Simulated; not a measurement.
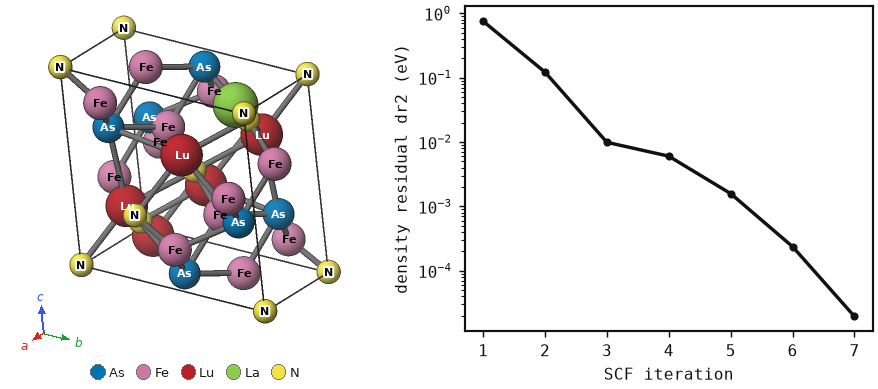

Beside the plot: the structure.

The plot shows the SCF iterations of a calculation: density residual dr2. The starting density is a sum of atomic densities corrected by a trained network.

LaLu₅Fe₁₂As₆N₆ (30 atoms in the cell); DFT PBEsol, scalar-relativistic, plane waves, PAW; cutoff 420 eV, 4×4×4 k-mesh, Gaussian smearing of 0.05 eV, no spin polarisation.

> Did the calculation converge?

It was still iterating, at step 7, when the time limit ended it. The residual is still falling at the last step (down to 1.9 × 10⁻⁵). From the first spectrum the program read the system as a metal and chose the Kerker preconditioner.

> Read the residual at the first and at the last step drawn.

It starts near 0.8 and ends near 2 × 10⁻⁵ eV.

Run time: the PBEsol cell relaxation behind this (30 atoms in its input) was stopped at its time limit after 59 s of wall time on 8 threads of Arm Neoverse V2, with a peak memory of 5.5 GiB. The host was shared, and the program was a development build.
